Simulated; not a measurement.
# In2Ni3Se2 (R-3m): from the listed cell to zero pressure, part 2 of 4

Aim: the volume at which the pressure of In2Ni3Se2 (R-3m) vanishes.

DFT r²SCAN, scalar-relativistic, plane waves, PAW. Earlier steps stand in the parts before.

## (3) Another level, run 2

input.yaml

```yaml
crystal:
  lattice:
    - [2.7371733589, 1.5803077756, 4.7715051799]
    - [-2.7371733589, 1.5803077756, 4.7715051799]
    - [0.0, -3.1606155512, 4.7715051799]
  atoms:
    - { symbol: In, position: [0.0, 0.0, 0.0] }
    - { symbol: In, position: [0.5, 0.5, 0.5] }
    - { symbol: Ni, position: [0.0, 0.0, 0.5], spin: 0.8 }
    - { symbol: Ni, position: [0.0, 0.5, 0.0], spin: 0.8 }
    - { symbol: Ni, position: [0.5, 0.0, 0.0], spin: 0.8 }
    - { symbol: Se, position: [0.282693799, 0.282693799, 0.282693799] }
    - { symbol: Se, position: [0.717306201, 0.717306201, 0.717306201] }
basis:
  ecutwfc: 500
  ecutrho_ratio: 4
kpoints:
  mp_grid: { grid: [8, 8, 8] }
hamiltonian:
  xc: r2scan
scf:
  occupations: { method: gaussian, width: 0.05 }
output:
  forces: true
  stress: true
  eigenvalues: true
  populations: true
magnetization:
  spin_polarized: true
relax:
  f_tol: 0.02
  max_steps: 40
  cell: { stress_tol: 0.2, fix: [volume] }
```

On the command line:

```
dft run input.yaml --threads 4 --pin off --max-ram 10240MiB --backend cpu --events-out ev --progress --plain --runs-dir out
```

What it wrote:

```text
Warning: RAYON_NUM_THREADS=4 ignored (pool sized by the plan → 4); use --threads N
Engine: dft, x86_64-unknown-linux-gnu
Pseudopotentials: kind: paw
Pseudopotential: In, paw, valence charge 13, recommended cutoff 500 eV (meta_gga), In.paw
Pseudopotential: Ni, paw, valence charge 18, recommended cutoff 500 eV (meta_gga), Ni.paw
Pseudopotential: Se, paw, valence charge 16, recommended cutoff 500 eV (meta_gga), Se.paw
Functional definition: r2SCAN
  parameter k0 = 0.174
  parameter k1 = 0.065
  parameter a1 = 4.9479
  exchange = r2scan_x(k0 = k0, k1 = k1, a1 = a1)
  correlation = r2scan_c
Crystal: 7 atoms, lattice volume = 123.837 Å³
Basis set: ecut = 500 eV, 3149 PW (Γ), exchange–correlation on 180×180×180 points (64 copies of the dense FFT grid, shifted against one another)
Bands: 69, of which v1, the nominal top of the filled ones, is band 56 counted from 1 (55 counted from 0)
Symmetry: 12 space group operations
Space group: R-3m (ITA 166), of the structure as read, at distance tolerance 5.0e-5 Å
Magnetic group: BNS 166.97 (UNI 1327), of the structure as read, at distance tolerance 5.0e-5 Å
k-points: 65 of 512
Non-local potential: In, projectors of the file, l = 0: 2, l = 1: 2, l = 2: 2, l = 3: 2
Non-local potential: Ni, projectors of the file, l = 0: 3, l = 1: 2, l = 2: 3, l = 3: 1
Non-local potential: Se, projectors of the file, l = 0: 2, l = 1: 2, l = 2: 3, l = 3: 1
PAW form: soft (Blöchl's): semilocal exchange-correlation on the pseudo side does not see the compensation charge
PAW frozen core: In, regenerated for the run's functional (the file was generated under x = pbe(κ = 0.804, μ = 0.2195149727645171), c = pbe(β = 0.06672455060314922))
PAW frozen core: Ni, regenerated for the run's functional (the file was generated under x = pbe(κ = 0.804, μ = 0.2195149727645171), c = pbe(β = 0.06672455060314922))
PAW frozen core: Se, regenerated for the run's functional (the file was generated under x = pbe(κ = 0.804, μ = 0.2195149727645171), c = pbe(β = 0.06672455060314922))
PAW one-centre angular grid: In, 590 points (default); XC on 289 of its mesh's 2783 points in the sphere
PAW one-centre angular grid: Ni, 590 points (default); XC on 160 Gauss nodes
PAW one-centre angular grid: Se, 590 points (default); XC on 160 Gauss nodes
Initial density: superposition of atomic densities (chi_scale 0.1, normalization cell, long waves kept (reshape's long-wave potential 0.01 eV rms))
Starting moments: Σ|m| = 2.4 μB on 3 of 7 sites
Initial wavefunctions: pseudopotential atomic-orbital guess
Functional: x = r2scan, c = r2scan; τ floored in thin density (d = 2e-4 eV/Å³)
SCF iter   1: F=—  HF=-39713.146989 eV  |F-HF|=—  |Δ(HF+E_count)|=         —  Δρ=1.05e-1 (↑5.95e-2 ↓1.05e-1)  dr2=3.64e1  dr2_τ=6.22e-2  dr2_m=6.84e-1  M=0.966 μB ∫|m|=1.446 μB  β_m=0.50  ethr=3.10e-3  ⟨swp⟩=5.5  Hψ=30511  notcnv=0  defer=113
Mixer restart at iter 1: flushing history
preconditioner: auto → Kerker (q_TF=auto, 2.683 Å⁻¹)  [metal: Δε(μ)=0.007 eV  Ē_g=12.079 eV  σ=0.050 eV  W_gap=0.08  n_scr=46 (ndim 8)  ℏωp=27.5 eV  f_vac=0.000  D(μ)=2.45/eV (n_scr^D=14)]
spin=Collinear: Kerker preconditioning applied to the charge; magnetization (m = ρ↑ − ρ↓) channel mixes plain (no charge-response kernel on spin).
SCF iter   2: F=—  HF=-39717.214826 eV  |F-HF|=—  |Δ(HF+E_count)|=    4.07e0  Δρ=3.92e-2 (↑2.26e-2 ↓3.92e-2)  dr2=9.94e0  dr2_τ=2.11e-2  dr2_m=1.44e-1  M=1.051 μB ∫|m|=1.518 μB  β_m=1.00  ethr=3.10e-3  ⟨swp⟩=3.0  Hψ=19281  notcnv=0  defer=775  κ⁻¹=1.0e0(r=1)
SCF iter   3: F=—  HF=-39718.423923 eV  |F-HF|=—  |Δ(HF+E_count)|=    1.21e0  Δρ=2.49e-2 (↑1.66e-2 ↓2.49e-2)  dr2=5.62e0  dr2_τ=4.19e-3  dr2_m=4.27e-2  M=0.882 μB ∫|m|=1.394 μB  β_m=0.30  ethr=3.10e-3  ⟨swp⟩=2.2  Hψ=11395  notcnv=0  defer=754  κ⁻¹=2.8e-2(r=2)
SCF iter   4: F=—  HF=-39716.980680 eV  |F-HF|=—  |Δ(HF+E_count)|=    1.44e0  Δρ=2.11e-2 (↑1.61e-2 ↓2.11e-2)  dr2=8.97e-1  dr2_τ=3.30e-3  dr2_m=5.87e-2  M=0.493 μB ∫|m|=1.137 μB  β_m=0.30  ethr=3.10e-3  ⟨swp⟩=3.0  Hψ=13853  notcnv=0  defer=762  κ⁻¹=3.0e-3(r=3)
SCF iter   5: F=—  HF=-39717.213841 eV  |F-HF|=—  |Δ(HF+E_count)|=   2.33e-1  Δρ=1.68e-2 (↑1.25e-2 ↓1.68e-2)  dr2=5.98e-1  dr2_τ=3.24e-3  dr2_m=3.43e-2  M=0.412 μB ∫|m|=0.940 μB  β_m=1.00  ethr=8.01e-4  ⟨swp⟩=3.3  Hψ=17244  notcnv=0  defer=691  κ⁻¹=1.6e-3(r=4)
SCF iter   6: F=—  HF=-39718.263905 eV  |F-HF|=—  |Δ(HF+E_count)|=    1.05e0  Δρ=6.06e-3 (↑6.06e-3 ↓5.01e-3)  dr2=1.49e-1  dr2_τ=2.66e-4  dr2_m=6.15e-4  M=0.541 μB ∫|m|=0.826 μB  β_m=1.00  ethr=5.34e-4  ⟨swp⟩=3.0  Hψ=13720  notcnv=0  defer=691  κ⁻¹=2.5e-4(r=5)
SCF iter   7: F=—  HF=-39718.257496 eV  |F-HF|=—  |Δ(HF+E_count)|=         —  Δρ=3.25e-3 (↑2.81e-3 ↓3.25e-3)  dr2=4.92e-2  dr2_τ=9.57e-5  dr2_m=2.56e-4  M=0.511 μB ∫|m|=0.757 μB  β_m=1.00  ethr=1.33e-4  ⟨swp⟩=2.1  Hψ=11385  notcnv=0  defer=684
Mixer restart at iter 7: flushing history
SCF iter   8: F=—  HF=-39718.260152 eV  |F-HF|=—  |Δ(HF+E_count)|=   2.66e-3  Δρ=2.26e-3 (↑2.26e-3 ↓1.96e-3)  dr2=2.36e-2  dr2_τ=1.13e-4  dr2_m=1.61e-4  M=0.500 μB ∫|m|=0.741 μB  β_m=1.00  ethr=4.40e-5  ⟨swp⟩=2.0  Hψ=9476  notcnv=0  defer=684  κ⁻¹=1.0e0(r=1)
SCF iter   9: F=—  HF=-39718.262153 eV  |F-HF|=—  |Δ(HF+E_count)|=   2.00e-3  Δρ=1.23e-3 (↑1.05e-3 ↓1.23e-3)  dr2=5.67e-3  dr2_τ=1.83e-5  dr2_m=2.07e-4  M=0.470 μB ∫|m|=0.699 μB  β_m=1.00  ethr=2.10e-5  ⟨swp⟩=2.0  Hψ=12181  notcnv=0  defer=684  κ⁻¹=3.3e-2(r=2)
SCF iter  10: F=—  HF=-39718.265215 eV  |F-HF|=—  |Δ(HF+E_count)|=   3.06e-3  Δρ=1.20e-3 (↑6.37e-4 ↓1.20e-3)  dr2=4.27e-3  dr2_τ=5.93e-6  dr2_m=1.36e-4  M=0.440 μB ∫|m|=0.657 μB  β_m=1.00  ethr=5.07e-6  ⟨swp⟩=2.0  Hψ=14908  notcnv=0  defer=684  κ⁻¹=3.1e-3(r=3)
SCF iter  11: F=—  HF=-39718.264538 eV  |F-HF|=—  |Δ(HF+E_count)|=   6.77e-4  Δρ=1.05e-3 (↑8.44e-4 ↓1.05e-3)  dr2=2.80e-3  dr2_τ=4.42e-6  dr2_m=2.30e-5  M=0.404 μB ∫|m|=0.598 μB  β_m=1.00  ethr=3.82e-6  ⟨swp⟩=2.0  Hψ=12677  notcnv=0  defer=684  κ⁻¹=1.1e-3(r=4)
SCF iter  12: F=—  HF=-39718.265907 eV  |F-HF|=—  |Δ(HF+E_count)|=   1.37e-3  Δρ=4.27e-4 (↑4.27e-4 ↓3.77e-4)  dr2=4.73e-4  dr2_τ=1.02e-6  dr2_m=1.46e-6  M=0.395 μB ∫|m|=0.584 μB  β_m=1.00  ethr=2.50e-6  ⟨swp⟩=2.0  Hψ=10698  notcnv=0  defer=684  κ⁻¹=1.0e-3(r=5)
SCF iter  13: F=—  HF=-39718.266875 eV  |F-HF|=—  |Δ(HF+E_count)|=   9.68e-4  Δρ=2.65e-4 (↑2.65e-4 ↓6.87e-5)  dr2=3.84e-5  dr2_τ=2.36e-7  dr2_m=2.57e-5  M=0.386 μB ∫|m|=0.564 μB  β_m=1.00  ethr=4.22e-7  ⟨swp⟩=2.0  Hψ=16597  notcnv=0  defer=684  κ⁻¹=5.9e-5(r=6)
SCF iter  14: F=—  HF=-39718.266872 eV  |F-HF|=—  |Δ(HF+E_count)|=   2.81e-6  Δρ=6.57e-5 (↑6.30e-5 ↓6.57e-5)  dr2=1.34e-5  dr2_τ=4.39e-8  dr2_m=1.46e-7  M=0.383 μB ∫|m|=0.560 μB  β_m=1.00  ethr=3.43e-8  ⟨swp⟩=2.3  Hψ=14519  notcnv=0  defer=684  κ⁻¹=5.5e-5(r=7)
SCF iter  15: F=—  HF=-39718.266867 eV  |F-HF|=—  |Δ(HF+E_count)|=   4.66e-6  Δρ=4.29e-5 (↑4.29e-5 ↓2.13e-5)  dr2=2.30e-6  dr2_τ=7.34e-9  dr2_m=7.43e-7  M=0.383 μB ∫|m|=0.560 μB  β_m=1.00  ethr=1.20e-8  ⟨swp⟩=1.4  Hψ=9283  notcnv=0  defer=684  κ⁻¹=8.4e-6(r=8)
SCF iter  16: F=—  HF=-39718.266872 eV  |F-HF|=—  |Δ(HF+E_count)|=   4.57e-6  Δρ=3.15e-5 (↑8.34e-6 ↓3.15e-5)  dr2=8.95e-7  dr2_τ=2.70e-9  dr2_m=2.98e-7  M=0.381 μB ∫|m|=0.556 μB  β_m=1.00  ethr=2.06e-9  ⟨swp⟩=2.0  Hψ=16297  notcnv=0  defer=684  κ⁻¹=3.4e-6(r=8)
SCF iter  17: F=—  HF=-39718.266874 eV  |F-HF|=—  |Δ(HF+E_count)|=   1.77e-6  Δρ=1.37e-5 (↑6.59e-6 ↓1.37e-5)  dr2=1.17e-7  dr2_τ=7.73e-10  dr2_m=7.95e-8  M=0.380 μB ∫|m|=0.555 μB  β_m=1.00  ethr=7.99e-10  ⟨swp⟩=2.0  Hψ=16050  notcnv=0  defer=684  κ⁻¹=8.6e-7(r=8)
SCF iter  18: F=—  HF=-39718.266875 eV  |F-HF|=—  |Δ(HF+E_count)|=   1.15e-6  Δρ=1.96e-5 (↑3.69e-6 ↓1.96e-5)  dr2=4.44e-7  dr2_τ=6.54e-10  dr2_m=8.25e-8  M=0.380 μB ∫|m|=0.554 μB  β_m=1.00  ethr=1.04e-10  ⟨swp⟩=2.0  Hψ=16289  notcnv=0  defer=684  κ⁻¹=2.4e-7(r=8)
SCF iter  19: F=—  HF=-39718.266875 eV  |F-HF|=—  |Δ(HF+E_count)|=   4.48e-7  Δρ=6.82e-6 (↑2.73e-6 ↓6.82e-6)  dr2=2.77e-8  dr2_τ=1.13e-10  dr2_m=2.33e-8  M=0.379 μB ∫|m|=0.553 μB  β_m=1.00  ethr=1.04e-10  ⟨swp⟩=2.0  Hψ=16299  notcnv=0  defer=684  κ⁻¹=1.7e-6(r=8)
SCF iter  20: F=—  HF=-39718.266875 eV  |F-HF|=—  |Δ(HF+E_count)|=   1.63e-7  Δρ=3.12e-6 (↑3.12e-6 ↓1.12e-6)  dr2=1.13e-8  dr2_τ=2.31e-11  dr2_m=1.92e-9  M=0.379 μB ∫|m|=0.552 μB  β_m=1.00  ethr=2.47e-11  ⟨swp⟩=2.1  Hψ=16299  notcnv=0  defer=684  κ⁻¹=1.0e-6(r=8)
SCF iter  21: F=—  HF=-39718.266876 eV  |F-HF|=—  |Δ(HF+E_count)|=   4.91e-8  Δρ=3.11e-6 (↑3.11e-6 ↓1.46e-6)  dr2=1.99e-8  dr2_τ=4.17e-11  dr2_m=9.13e-10  M=0.379 μB ∫|m|=0.552 μB  β_m=1.00  ethr=1.01e-11  ⟨swp⟩=9.3  Hψ=43183  notcnv=0  κ⁻¹=2.1e-6(r=8)
SCF iter  22: F=-39718.266876 eV  HF=-39718.266876 eV  |F-HF|=4.98e-9  |Δ(HF+E_count)|=   4.81e-8  Δρ=5.63e-7 (↑5.63e-7 ↓4.89e-7)  dr2=3.79e-10  dr2_τ=4.85e-12  dr2_m=1.43e-10  M=0.378 μB ∫|m|=0.552 μB  ethr=1.01e-11  ⟨swp⟩=4.0  Hψ=28533  notcnv=0
SCF 1 converged in 22 iterations: F = -39718.266876 eV  dr2 = 3.79e-10
relax step   1: F+E_penalty+E_count = -39718.26687557 eV  Δ(F+E_penalty+E_count) = +0.000e0 eV  max|allowed force component| = 3.934e-1 eV/Å  Δτ_max = 0.0000 Å  P = -3.049 GPa  Ω = 123.837 Å³  fix = [volume]  reactions: volume -3.049 GPa  (22 SCF iters, dr2 threshold 1.00e-7 eV, accepted)
[... 21 lines left out ...]
relax step   2: F+E_penalty+E_count = -39718.27574716 eV  Δ(F+E_penalty+E_count) = -8.872e-3 eV  max|allowed force component| = 1.175e-1 eV/Å  Δτ_max = 0.0199 Å  P = -2.496 GPa  Ω = 123.837 Å³  energy of the carried Pulay correction = +1.976e-17 eV  fix = [volume]  reactions: volume -2.496 GPa  (13 SCF iters, dr2 threshold 7.00e-7 eV, accepted)
[... 15 lines left out ...]
relax step   3: F+E_penalty+E_count = -39718.27708345 eV  Δ(F+E_penalty+E_count) = -1.336e-3 eV  max|allowed force component| = 1.026e-2 eV/Å  Δτ_max = 0.0061 Å  P = -2.279 GPa  Ω = 123.837 Å³  energy of the carried Pulay correction = +1.976e-17 eV  fix = [volume]  reactions: volume -2.279 GPa  (11 SCF iters, dr2 threshold 7.00e-7 eV, accepted)
[... 17 lines left out ...]
relax step   4: F+E_penalty+E_count = -39718.27709240 eV  Δ(F+E_penalty+E_count) = -8.945e-6 eV  max|allowed force component| = 1.034e-2 eV/Å  Δτ_max = 0.0000 Å  P = -2.279 GPa  Ω = 123.837 Å³  fix = [volume]  reactions: volume -2.279 GPa  stress off target by 1.55e-1 GPa on what of the cell is left free  SCF on the basis re-selected at this cell (its energy is not comparable with the rows above)  (12 SCF iters)
basis re-selected at this cell: Δ(F+E_penalty+E_count) = -8.945e-6 eV, ΔP = -0.000 GPa vs the last step (what re-selecting the basis moved, of the pressure what is left beyond the Pulay correction that the steps carried, after the strain that the cell walked since its last selection, with what the two solves' SCF thresholds leave and, on support functions, any second-order correction that the steps lacked; it is no measure of the basis error at this ecutwfc). This SCF's stress stands 1.55e-1 GPa from its target on what of the cell is left free (relax.cell.stress_tol is 2.00e-1 GPa) and its largest allowed force component is 1.03e-2 eV/Å (relax.f_tol is 2.00e-2 eV/Å): within both
SCF converged after 12 iterations
Stability not checked: this state was not tested for a lower state beside it, because the mixer in use, unlike msr1, does not test its closes by its own steps (another_mixer; see scf.mixing.algorithm and scf.lower_state_search)
Magnetization: 0.3318 μB (56.1659 up, 55.8341 down)
Absolute magnetization: 0.4785 μB (∫|ρ↑−ρ↓|, with the PAW one-centre terms)
Spin contamination: 0.0112 ħ² per cell (⟨S²⟩ above its minimum at these occupations)
Per-site moments (μB) at R_I (Å): [(-0.0021958028810156916, 1.1812979530691767), (0.003457690899895005, 1.1283302657818137), (0.11331329159568697, 0.9382983101033875), (0.11331329159568668, 0.9382983101033875), (0.11331329159568683, 0.9382983101033875), (0.009591411128895394, 0.9382983101033875), (0.009591411128895446, 0.9382983101033876)]
Free energy (F): -39718.277092 eV
Harris-Foulkes:  -39718.277092 eV  (|F-HF|=2.26e-10)
Internal energy: -39718.274109 eV  (E = F + TS)
E sigma→0 (E₀):  -39718.275601 eV
Entropy (-TS):   -0.002983 eV (-0.426 meV/atom)
Fermi energy:    12.806281 eV
--- Per-component energies (eV) ---
  E_band       = -1866.893884
  E_kinetic    = 1575.938258
  E_local      = -20378.545386  (includes V_loc(G=0)·N_el)
  E_nonlocal   = 1484.273756
  E_hartree    = 9049.194798
  E_xc         = -834.334588
  E_vxc        = -774.511823  (∫ρ·V_xc dr)
  E_paw        = -17167.360111  (= ΣΔE_a)
  E_vpaw       = -1923.206108  (= ΣTr[D̂ρ^β])
  E_aug_tail   = 0.000291  (compensation charges beyond the density's cutoff)
  E_vtau       = 50.768777  (kinetic-family band-sum trace: ∫τ·v_τ [+ j·A + Jᵃ·Aᵃ] dr)
  E_ewald      = -13444.942472
  E_core_change = -2.498655  (= ΣΔE_core)
  E_smearing   = -0.002983  (= −TS)
  E_closure    = 0.000000  (closes the sum)
  Σ components = -39718.277092   (vs F -39718.277092, Δ=0.00e0)
--- Forces (eV/Å), atoms counted from 1 ---
  atom   1  In     0.00000000     0.00000000     0.00000000
  atom   2  In    -0.00000000     0.00000000     0.00000000
  atom   3  Ni    -0.00000000     0.00000000     0.00000000
  atom   4  Ni    -0.00000000     0.00000000    -0.00000000
  atom   5  Ni    -0.00000000     0.00000000     0.00000000
  atom   6  Se    -0.00000000    -0.00000000    -0.01034078
  atom   7  Se     0.00000000     0.00000000     0.01034078
  max |Σ_I F_I| component: 4.63e-18 eV/Å
--- Stress (GPa, compression-positive) ---
       -2.201975      -0.000000      -0.000000
       -0.000000      -2.201975       0.000000
       -0.000000       0.000000      -2.433869
  P = ⅓ Tr σ = -2.2793 GPa (-22.793 kbar)
--- Band table (eV; the first three rows and the last of 130) ---
  k-point 0 ↑: bands = ["-94.0549", "-94.0501", "-94.0501", "-53.3481", "-53.3229", "-53.3229", "-52.8479", "-52.8479", "-52.8307", "-52.8254", "-52.7971", "-52.7971", "-36.4392", "-36.4392", "-36.4376", "-36.4376", "-36.4247", "-36.4247", "-36.4237", "-36.4237", "-36.4135", "-36.4132", "-2.6568", "-2.5331", "-2.5331", "-2.4611", "-2.4611", "-2.3632", "-2.3551", "-2.2805", "-2.2805", "-2.2449", "-2.2449", "-1.0635", "6.0547", "6.7367", "7.2280", "7.2280", "8.1810", "8.6508", "9.2567", "9.2567", "10.1379", "10.1379", "10.3647", "10.7406", "10.7406", "10.9580", "11.1652", "11.1652", "11.2578", "11.3909", "11.3909", "11.5596", "11.5596", "12.1126", "12.3452", "12.3452", "12.9463", "13.2519", "16.5775", "16.5775", "18.0674", "18.0674", "18.1839", "21.1959", "23.2933", "23.2933", "23.7266"]
[... 3 lines left out ...]
--- Relaxed structure (3 steps of the walk, 3 accepted, 1 SCFs on fresh bases) ---
  F+E_penalty+E_count = -39718.27709240 eV   max|allowed force component| = 1.034e-2 eV/Å   (the final SCF, on the basis selected at the relaxed cell)
  cell:  # Å, volume = 123.8371 Å³
    - [2.7353460988650036, 1.5792528065065026, 4.777882210551173]
    - [-2.7353460988650036, 1.5792528065065026, 4.777882210551173]
    - [-2.3564343472843543e-34, -3.158505613013005, 4.777882210551173]
  atoms:
    - { symbol: In, position: [-3.4624663159288715e-20, -3.46246631592887e-20, -3.4624663159288745e-20] }
    - { symbol: In, position: [0.4999999999999999, 0.4999999999999999, 0.4999999999999999] }
    - { symbol: Ni, position: [2.7755575615628914e-17, 2.7755575615628914e-17, 0.4999999999999999] }
    - { symbol: Ni, position: [0.0, 0.4999999999999999, 2.7755575615628914e-17] }
    - { symbol: Ni, position: [0.4999999999999999, 0.0, 2.7755575615628914e-17] }
    - { symbol: Se, position: [0.2808794684535107, 0.2808794684535107, 0.2808794684535107] }
    - { symbol: Se, position: [0.7191205315464893, 0.7191205315464893, 0.7191205315464893] }
--- Löwdin populations: 7 sites ---
  site symbol       q [e]    m [muB]
     0     In     13.2190    -0.0130
     1     In     13.3339    -0.0132
     2     Ni     17.4888     0.1063
     3     Ni     17.4888     0.1063
     4     Ni     17.4888     0.1063
     5     Se     16.2043     0.0270
     6     Se     16.2043     0.0270
  spilling = 0.005109 (of n_electrons = 112.000000)
```

Run time: 1.9 min. Hardware: 4 threads of Intel Xeon 6975P-C (Granite Rapids), shared host; peak memory 1.7 GiB.

The steps of the relaxation:

| step | energy from step 1 (meV/atom) | largest force component (eV/Å) | pressure (GPa) | volume (Å³/atom) |
| --- | --- | --- | --- | --- |
| 1 | 0.0 | 0.393 | -3.05 | 17.691 |
| 2 | -1.3 | 0.118 | -2.50 | 17.691 |
| 3 | -1.5 | 0.010 | -2.28 | 17.691 |
| 4 | -1.5 | 0.010 | -2.28 | 17.691 |

Step 1 is the start. Step 4 repeats the geometry before it on a plane-wave basis chosen anew for the final cell, which leaves the energy as it was. The run keeps the 12 symmetry operations that it found, so it can't reach a distortion that breaks them.

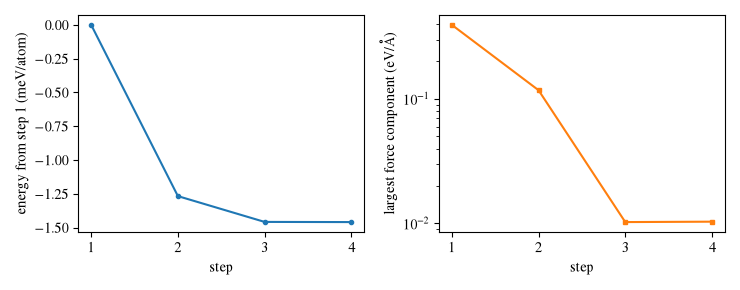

Energy (left) and largest force (right) by step.

Result: volume 17.691 Å³/atom, pressure -2.28 GPa, no gap, moments in the atoms' spheres Ni 0.11 μB.

[end of part 2 of 4]
